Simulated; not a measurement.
Run report: GaBNH$_{2}$Cl, molecular dynamics (part 1 of 2)

- system: GaBNH$_{2}$Cl, SMILES Cl[B]1[NH][GaH]1
- method: RKS r2SCAN/def2-SVP

The geometry comes from this level: PBE0-D4/def2-TZVP. Figures and captions count atoms from 1; the log counts them from 0 in places.

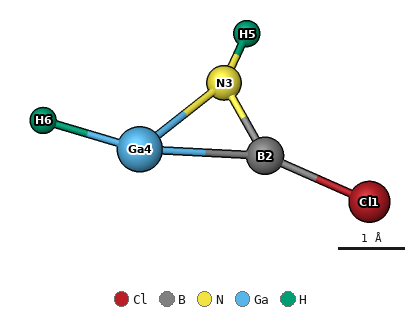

Figure 1. The input geometry (ball-and-stick view, seen at a tilt; atoms are numbered from 1 in the order of the input). Sticks mark near contacts. Bond lengths as drawn: B–Cl 1.74 Å, B–Ga 1.99 Å, B–N 1.37 Å, Ga–H 1.55 Å, Ga–N 1.95 Å and H–N 1.01 Å.

### The input
```yaml
crystal:
  periodic: [false, false, false]
  atoms:
    - {symbol: Cl, position_ang: [0.824557, -2.387935, 0.814375]}
    - {symbol: B, position_ang: [0.193400, -0.838225, 0.325488]}
    - {symbol: N, position_ang: [0.621788, 0.227174, -0.423116]}
    - {symbol: Ga, position_ang: [-1.167078, 0.616364, 0.233950]}
    - {symbol: H, position_ang: [1.492228, 0.382197, -0.918667]}
    - {symbol: H, position_ang: [-1.922893, 1.936327, -0.078130]}
basis:
  gaussian: {orbitals: def2-SVP}
hamiltonian: {xc: {name: r2SCAN}}
md: {timestep: 2 fs, n_steps: 30, ensemble: nve, temperature: 1000, initial_velocities: maxwell_boltzmann, seed: 435}
```

Launch command:
```bash
dft run in.yaml --threads 2 --pin off --events-out ev --progress --plain --max-ram 4352MiB
```

### The program's output
```
Functional definition: r2SCAN
  name "r2SCAN"
  cite "Furness, Kaplan, Ning, Perdew & Sun, J. Phys. Chem. Lett. 11, 8208 (2020) doi:10.1021/acs.jpclett.0c02405"
  cite "Furness, Kaplan, Ning, Perdew & Sun, J. Phys. Chem. Lett. 11, 9248 (2020) doi:10.1021/acs.jpclett.0c03077"
  parent r2scan
  parameter k0 = 0.174
  parameter k1 = 0.065
  parameter a1 = 4.9479
  exchange = r2scan_x(k0 = k0, k1 = k1, a1 = a1)
  correlation = r2scan_c
992 factors; their error is unknown
mean field evaluation 1: about -67076.3381 eV, gradient 6.8e1 eV
mean field evaluation 2: about -67007.9999 eV, gradient 1.5e2 eV
mean field evaluation 4: about -67085.5919 eV, gradient 1.1e1 eV
mean field evaluation 8: about -67086.1352 eV, gradient 6.5e-2 eV
mean field evaluation 16: about -67086.0857 eV, gradient 5.5e-5 eV
mean field -67086.08565338 eV, -2465.3681751796 hartree, gradient 5.5e-5 eV, S^2 0.000000; 0 other end points of the search recorded, 0 dependent functions left out
the calculation of the forces begins
reference -67086.08566332 eV, -2465.3681755448 hartree; 31, 31 occupied and 57, 57 virtual orbitals, 992 factors
md step     0: t =     0.00 fs  T =  1000.0 K  F+E_penalty+E_count = -67086.08565338 eV  E_kin = 0.517040 eV  conserved = -67085.56861338 eV  (28 SCF iters)
these checks for a lower state are left out or cut short: starts, cluster_reference, orbital_swaps, neighbouring_geometries, increment
992 factors; their error is unknown
mean field -67085.93914677 eV, -2465.3627911609 hartree, gradient 1.8e-5 eV, S^2 0.000000; 0 other end points of the search recorded, 0 dependent functions left out
the calculation of the forces begins
reference -67085.93915684 eV, -2465.3627915311 hartree; 31, 31 occupied and 57, 57 virtual orbitals, 992 factors
md step     1: t =     2.00 fs  T =   813.5 K  F+E_penalty+E_count = -67085.93914677 eV  E_kin = 0.420620 eV  conserved = -67085.51852645 eV  (31 SCF iters)
[... from here on the SCF iterations and repeated set-up lines of each step are left out, up to the last step ...]
md step     2: t =     4.00 fs  T =   783.1 K  F+E_penalty+E_count = -67085.93362802 eV  E_kin = 0.404881 eV  conserved = -67085.52874735 eV  (31 SCF iters)
md step     3: t =     6.00 fs  T =   681.2 K  F+E_penalty+E_count = -67085.90953883 eV  E_kin = 0.352215 eV  conserved = -67085.55732363 eV  (31 SCF iters)
md step     4: t =     8.00 fs  T =   538.5 K  F+E_penalty+E_count = -67085.80512547 eV  E_kin = 0.278422 eV  conserved = -67085.52670363 eV  (29 SCF iters)
md step     5: t =    10.00 fs  T =   523.8 K  F+E_penalty+E_count = -67085.79379208 eV  E_kin = 0.270808 eV  conserved = -67085.52298361 eV  (30 SCF iters)
md step     6: t =    12.00 fs  T =   311.3 K  F+E_penalty+E_count = -67085.66031566 eV  E_kin = 0.160971 eV  conserved = -67085.49934448 eV  (33 SCF iters)
md step     7: t =    14.00 fs  T =   416.3 K  F+E_penalty+E_count = -67085.76344895 eV  E_kin = 0.215240 eV  conserved = -67085.54820852 eV  (30 SCF iters)
md step     8: t =    16.00 fs  T =   197.4 K  F+E_penalty+E_count = -67085.55209880 eV  E_kin = 0.102060 eV  conserved = -67085.45003897 eV  (31 SCF iters)
md step     9: t =    18.00 fs  T =   384.0 K  F+E_penalty+E_count = -67085.73921471 eV  E_kin = 0.198519 eV  conserved = -67085.54069571 eV  (32 SCF iters)
md step    10: t =    20.00 fs  T =   207.5 K  F+E_penalty+E_count = -67085.60017516 eV  E_kin = 0.107272 eV  conserved = -67085.49290365 eV  (33 SCF iters)
md step    11: t =    22.00 fs  T =   385.6 K  F+E_penalty+E_count = -67085.71875108 eV  E_kin = 0.199353 eV  conserved = -67085.51939847 eV  (34 SCF iters)
md step    12: t =    24.00 fs  T =   335.0 K  F+E_penalty+E_count = -67085.69221522 eV  E_kin = 0.173232 eV  conserved = -67085.51898296 eV  (32 SCF iters)
md step    13: t =    26.00 fs  T =   381.4 K  F+E_penalty+E_count = -67085.75106052 eV  E_kin = 0.197178 eV  conserved = -67085.55388267 eV  (33 SCF iters)
md step    14: t =    28.00 fs  T =   375.2 K  F+E_penalty+E_count = -67085.71643138 eV  E_kin = 0.194003 eV  conserved = -67085.52242873 eV  (32 SCF iters)
md step    15: t =    30.00 fs  T =   367.7 K  F+E_penalty+E_count = -67085.70299387 eV  E_kin = 0.190140 eV  conserved = -67085.51285353 eV  (34 SCF iters)
md step    16: t =    32.00 fs  T =   555.8 K  F+E_penalty+E_count = -67085.85259020 eV  E_kin = 0.287354 eV  conserved = -67085.56523578 eV  (32 SCF iters)
md step    17: t =    34.00 fs  T =   460.4 K  F+E_penalty+E_count = -67085.69951283 eV  E_kin = 0.238065 eV  conserved = -67085.46144776 eV  (30 SCF iters)
md step    18: t =    36.00 fs  T =   686.8 K  F+E_penalty+E_count = -67085.86960141 eV  E_kin = 0.355078 eV  conserved = -67085.51452311 eV  (32 SCF iters)
md step    19: t =    38.00 fs  T =   511.2 K  F+E_penalty+E_count = -67085.73615635 eV  E_kin = 0.264302 eV  conserved = -67085.47185446 eV  (33 SCF iters)
md step    20: t =    40.00 fs  T =   746.7 K  F+E_penalty+E_count = -67085.90201516 eV  E_kin = 0.386059 eV  conserved = -67085.51595580 eV  (32 SCF iters)
md step    21: t =    42.00 fs  T =   602.5 K  F+E_penalty+E_count = -67085.76496406 eV  E_kin = 0.311493 eV  conserved = -67085.45347134 eV  (30 SCF iters)
md step    22: t =    44.00 fs  T =   779.3 K  F+E_penalty+E_count = -67085.96452772 eV  E_kin = 0.402954 eV  conserved = -67085.56157361 eV  (32 SCF iters)
md step    23: t =    46.00 fs  T =   611.9 K  F+E_penalty+E_count = -67085.82599525 eV  E_kin = 0.316402 eV  conserved = -67085.50959374 eV  (31 SCF iters)
md step    24: t =    48.00 fs  T =   631.2 K  F+E_penalty+E_count = -67085.84734904 eV  E_kin = 0.326368 eV  conserved = -67085.52098103 eV  (33 SCF iters)
md step    25: t =    50.00 fs  T =   579.2 K  F+E_penalty+E_count = -67085.84995709 eV  E_kin = 0.299452 eV  conserved = -67085.55050489 eV  (31 SCF iters)
md step    26: t =    52.00 fs  T =   469.6 K  F+E_penalty+E_count = -67085.76075288 eV  E_kin = 0.242796 eV  conserved = -67085.51795737 eV  (31 SCF iters)
md step    27: t =    54.00 fs  T =   485.8 K  F+E_penalty+E_count = -67085.76493876 eV  E_kin = 0.251198 eV  conserved = -67085.51374120 eV  (32 SCF iters)
md step    28: t =    56.00 fs  T =   325.9 K  F+E_penalty+E_count = -67085.65818089 eV  E_kin = 0.168519 eV  conserved = -67085.48966141 eV  (32 SCF iters)
md step    29: t =    58.00 fs  T =   511.3 K  F+E_penalty+E_count = -67085.80658788 eV  E_kin = 0.264378 eV  conserved = -67085.54221035 eV  (30 SCF iters)
these checks for a lower state are left out or cut short: starts, cluster_reference, orbital_swaps, neighbouring_geometries, increment
992 factors; their error is unknown
mean field -67085.59930632 eV, -2465.3503022549 hartree, gradient 1.2e-5 eV, S^2 0.000000; 0 other end points of the search recorded, 0 dependent functions left out
the calculation of the forces begins
reference -67085.59931626 eV, -2465.3503026203 hartree; 31, 31 occupied and 57, 57 virtual orbitals, 992 factors
992 factors; their error is unknown
mean field evaluation 256: about -67085.6493 eV, gradient 4.2e-1 eV
mean field -67085.59930632 eV, -2465.3503022549 hartree, gradient 1.3e-5 eV, S^2 0.000000; 1 other end points of the search recorded, 0 dependent functions left out
the calculation of the forces begins
reference -67085.59931626 eV, -2465.3503026203 hartree; 31, 31 occupied and 57, 57 virtual orbitals, 992 factors
md step    30: t =    60.00 fs  T =   316.4 K  F+E_penalty+E_count = -67085.59930632 eV  E_kin = 0.163566 eV  conserved = -67085.43573999 eV  (30 SCF iters)
```

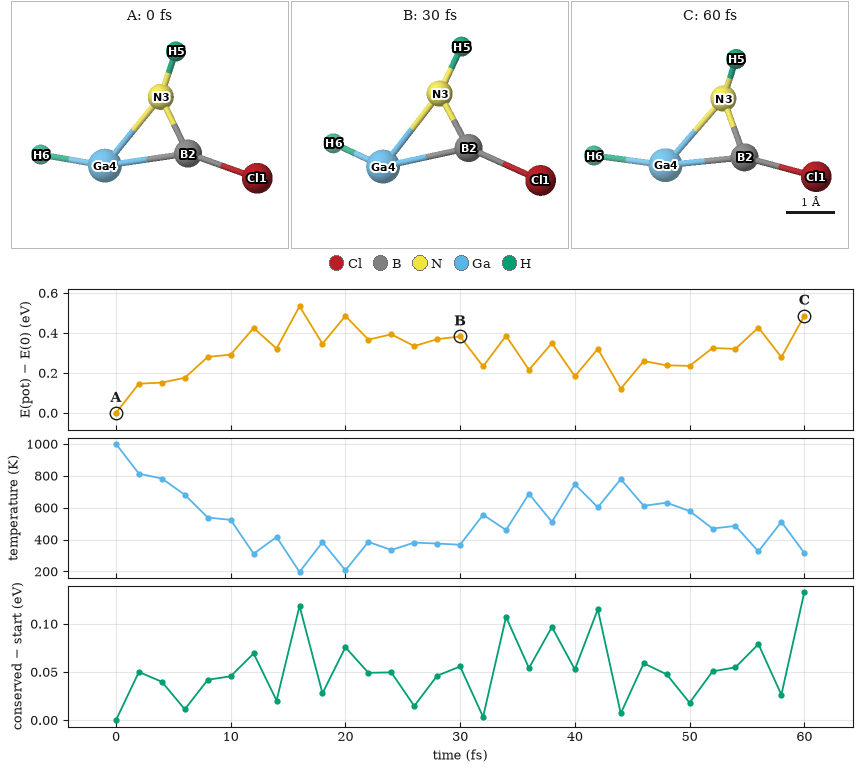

Figure 2. Frames of the molecular dynamics (ball-and-stick, seen at a tilt) above the curves, on which the letters mark them. The trajectory kept here has 31 frames over 60 fs. The temperature starts at 1000 K, ranges from 197 to 1000 K and averages 540 K over the second half. The potential energy ends 0.486 eV above its first value. The conserved quantity stays within 0.13 eV. After an unweighted best fit of the last frame on the first, the root-mean-square displacement is 0.13 Å.

```
Total energy: -67085.59931626 eV, -2465.3503026203 hartree
Atom 0 at     0.822557    -2.350585     0.787939 Å, force     0.537900    -1.264254     0.730563 eV/Å
Atom 1 at     0.166881    -0.813359     0.465395 Å, force    -0.196575     0.552083    -1.609847 eV/Å
Atom 2 at     0.584541     0.151913    -0.463640 Å, force    -4.779094    -0.592742     2.753050 eV/Å
Atom 3 at    -1.156093     0.608415     0.226619 Å, force    -0.339486     0.801145     0.431508 eV/Å
Atom 4 at     1.467988     0.287556    -0.729329 Å, force     4.765061     0.761617    -2.016361 eV/Å
Atom 5 at    -1.786136     2.046392     0.232075 Å, force     0.012195    -0.257848    -0.288914 eV/Å
Dipole moment:    -0.023291     0.268178    -0.102392 e Å
```

### Trajectory as extended XYZ (Å, eV, eV/Å), 31 frames, from step=0 to step=30
```
6
Properties=species:S:1:pos:R:3:forces:R:3 step=0 time_fs=0.0 energy=-67086.08565 temperature=1000.0
Cl    0.8246   -2.3879    0.8144    0.1265  -0.2576   0.0709
B     0.1934   -0.8382    0.3255   -0.1950  -0.0204   0.1037
N     0.6218    0.2272   -0.4231   -0.1548   0.2012  -0.0288
Ga   -1.1671    0.6164    0.2339   -0.1189   0.0019   0.0560
H     1.4922    0.3822   -0.9187    0.2924   0.0581  -0.1694
H    -1.9229    1.9363   -0.0781    0.0497   0.0168  -0.0324
6
Properties=species:S:1:pos:R:3:forces:R:3 step=1 time_fs=2.0 energy=-67085.93915 temperature=813.5
Cl    0.8254   -2.3965    0.8177    0.1208  -0.1183   0.0188
B     0.2156   -0.8392    0.3079   -0.5722  -0.6577   0.6691
N     0.6151    0.2238   -0.4230    2.7900   1.6258  -1.8314
Ga   -1.1699    0.6213    0.2365   -0.1975  -0.2110  -0.0635
H     1.5699    0.4471   -0.9285   -2.2932  -0.6529   1.1495
H    -1.9793    1.8889   -0.1767    0.1521   0.0141   0.0576
6
Properties=species:S:1:pos:R:3:forces:R:3 step=2 time_fs=4.0 energy=-67085.93363 temperature=783.1
Cl    0.8263   -2.4051    0.8210    0.1311   0.0023  -0.0364
B     0.2357   -0.8425    0.2928   -0.8528  -0.8128   0.9440
N     0.6161    0.2249   -0.4279    2.5775   1.9278  -1.6495
Ga   -1.1728    0.6261    0.2391   -0.2447  -0.3923  -0.2086
H     1.5598    0.4870   -0.8944   -1.9050  -0.6927   0.7880
H    -2.0298    1.8420   -0.2731    0.2938  -0.0324   0.1625
6
Properties=species:S:1:pos:R:3:forces:R:3 step=3 time_fs=6.0 energy=-67085.90954 temperature=681.2
Cl    0.8274   -2.4138    0.8243    0.1537   0.0910  -0.0865
B     0.2527   -0.8487    0.2810   -0.9890  -0.3527   0.8337
N     0.6241    0.2314   -0.4374   -1.2682   0.4685   0.5137
Ga   -1.1758    0.6306    0.2415   -0.2074  -0.5946  -0.3619
H     1.4768    0.5003   -0.8300    1.8961   0.4404  -1.1609
H    -2.0691    1.7938   -0.3633    0.4149  -0.0526   0.2619
6
Properties=species:S:1:pos:R:3:forces:R:3 step=4 time_fs=8.0 energy=-67085.80512 temperature=538.5
Cl    0.8286   -2.4224    0.8275    0.1605   0.1616  -0.1220
B     0.2663   -0.8562    0.2722   -0.9538   0.1342   0.6315
N     0.6287    0.2391   -0.4454   -2.3689  -0.2810   1.2397
Ga   -1.1790    0.6349    0.2437   -0.1140  -0.7779  -0.5069
H     1.4664    0.5305   -0.8101    2.8251   0.7758  -1.5825
H    -2.0926    1.7437   -0.4435    0.4510  -0.0126   0.3402
6
Properties=species:S:1:pos:R:3:forces:R:3 step=5 time_fs=10.0 energy=-67085.79379 temperature=523.8
Cl    0.8300   -2.4308    0.8306    0.1441   0.2325  -0.1476
B     0.2764   -0.8631    0.2656   -0.8001   0.3926   0.4970
N     0.6268    0.2461   -0.4500    1.9229   1.1416  -0.5304
Ga   -1.1822    0.6387    0.2457    0.0308  -0.9405  -0.6132
H     1.5641    0.5905   -0.8509   -1.6802  -0.9211   0.4213
H    -2.0987    1.6930   -0.5106    0.3825   0.0950   0.3729
6
Properties=species:S:1:pos:R:3:forces:R:3 step=6 time_fs=12.0 energy=-67085.66032 temperature=311.3
Cl    0.8316   -2.4389    0.8335    0.1175   0.3254  -0.1890
B     0.2837   -0.8687    0.2608   -0.6268   0.8382   0.2644
N     0.6301    0.2562   -0.4561    2.4804   0.9793  -0.5621
Ga   -1.1854    0.6420    0.2473    0.2797  -1.1433  -0.6526
H     1.5975    0.6151   -0.8754   -2.4969  -1.2551   0.8037
H    -2.0902    1.6460   -0.5635    0.2461   0.2555   0.3357
6
Properties=species:S:1:pos:R:3:forces:R:3 step=7 time_fs=14.0 energy=-67085.76345 temperature=416.3
Cl    0.8333   -2.4467    0.8362    0.0841   0.4565  -0.2578
B     0.2887   -0.8713    0.2570   -0.5037   1.3807   0.0203
N     0.6403    0.2690   -0.4637    0.2257  -0.4534   0.7032
Ga   -1.1885    0.6447    0.2485    0.5593  -1.3603  -0.6140
H     1.5353    0.5917   -0.8692   -0.4625  -0.4483  -0.0957
H    -2.0723    1.6088   -0.6035    0.0971   0.4248   0.2439
6
Properties=species:S:1:pos:R:3:forces:R:3 step=8 time_fs=16.0 energy=-67085.55210 temperature=197.4
Cl    0.8351   -2.4540    0.8386    0.0178   0.6511  -0.3499
B     0.2920   -0.8690    0.2532   -0.3709   1.6529  -0.0877
N     0.6511    0.2805   -0.4694   -4.4833  -2.5362   3.1833
Ga   -1.1912    0.6466    0.2494    0.7733  -1.4694  -0.5803
H     1.4554    0.5512   -0.8667    4.0744   1.1731  -2.3366
H    -2.0507    1.5878   -0.6341   -0.0113   0.5285   0.1712
```

The run behind this (6 atoms in its input) took 97 s of wall time on 2 threads of Arm Neoverse V1. The host was shared, so the time is rough. The program was a development build.
